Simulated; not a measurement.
# H_Br in Li₆MgBr₈ by PBEsol and r²SCAN

H on a Br site (H_Br) in Li₆MgBr₈ (Fm3̄m), in a supercell of 60 atoms, run with PBEsol and with r²SCAN, both on PBEsol geometries, the first with 2 × 2 × 2 k-points, the second with 1 × 1 × 1 k-points. Chemical potentials are those of the pure elements in each functional. For Br that is the Br-rich limit. Other conditions shift all charge states alike, by an amount that depends on the compounds of H too. Each panel has its own valence edge at zero. The table lists the levels that lie inside the gap in both.

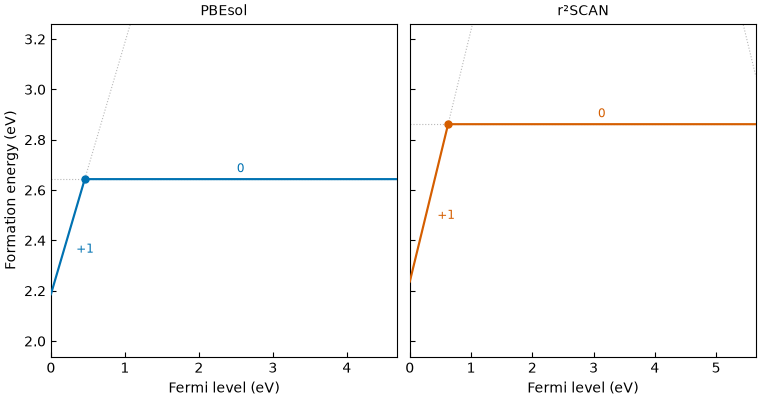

| level above the valence edge (eV) | PBEsol | r²SCAN |
| --- | --- | --- |
| ε(+1/0) | 0.46 | 0.63 |
| gap | 4.68 | 5.65 |

The gap opens from 4.68 eV in PBEsol to 5.65 eV in r²SCAN. Through the gap the lowest state goes +1 → 0 in both. ε(+1/0) moves up by 0.17 eV, counted from each one's valence edge. Under these conditions the neutral defect costs 2.64 eV in PBEsol and 2.86 eV in r²SCAN. The k-points differ too, so differences of a tenth of an eV needn't come from the functional. Charge states from +1 to −1 were run. Charges whose carriers would sit in a band of the host aren't drawn. Dotted lines continue the other charge states. The host's structure is taken as given; whether Li₆MgBr₈ has it at room conditions isn't tested.

Unless a measurement is named, the values are calculated.

Measured cost of this study's runs, whether or not they are used above, all on 4 threads of Arm Neoverse V1, shared host:

| run | level | formula | atoms | charge | k-mesh | cutoff | runs | wall time |
| --- | --- | --- | --- | --- | --- | --- | --- | --- |
| relaxation of atoms | PBEsol, spin-polarised | Li24Mg4HBr31 | 60 | -1 to +1 | 1×1×1 | 420 eV | 2 | 4.7 to 7.9 min each |
| relaxation of atoms | PBEsol | Li24Mg4HBr31 | 60 | 0 | 1×1×1 | 420 eV | 1 | 2.2 min |
| relaxation of atoms | PBEsol | Li6MgBr8 | 60 | 0 | 1×1×1 | 420 eV | 1 | 16 s |
| SCF and bands | PBEsol | Li6MgBr8 | 15 | 0 | 5×5×5 | 420 eV | 2 | 19 s each |
| SCF and fields at the nuclei, from a saved state | PBEsol, spin-polarised | Li24Mg4HBr31 | 60 | -1 to +1 | 2×2×2 | 420 eV | 2 | 3.1 to 4.2 min each |
| SCF, from a saved state | PBEsol | Li24Mg4HBr31 | 60 | 0 | 2×2×2 | 420 eV | 3 | 82 to 99 s each |
| SCF | PBEsol | Li6MgBr8 | 60 | 0 | 2×2×2 | 420 eV | 1 | 14 s |
| place-levels (post-processing) | PBEsol | Li24Mg4HBr31 | 60 | 0 | – | – | 1 | 0.4 s |
| SCF | r2SCAN, spin-polarised | Li24Mg4HBr31 | 60 | -1 to +1 | 1×1×1 | 500 eV | 2 | 98 s to 1.7 min each |
| SCF | r2SCAN | Li24Mg4HBr31 | 60 | 0 | 1×1×1 | 500 eV | 1 | 29 s |
| SCF | r2SCAN | Li6MgBr8 | 60 | 0 | 1×1×1 | 500 eV | 1 | 22 s |
| SCF and bands | r2SCAN | Li6MgBr8 | 15 | 0 | 5×5×5 | 500 eV | 1 | 31 s |
| place-levels (post-processing) | r2SCAN | Li24Mg4HBr31 | 60 | 0 | – | – | 1 | 0.24 s |

Each time is that of one step. Some steps read the files of earlier runs, which need not all be listed here.
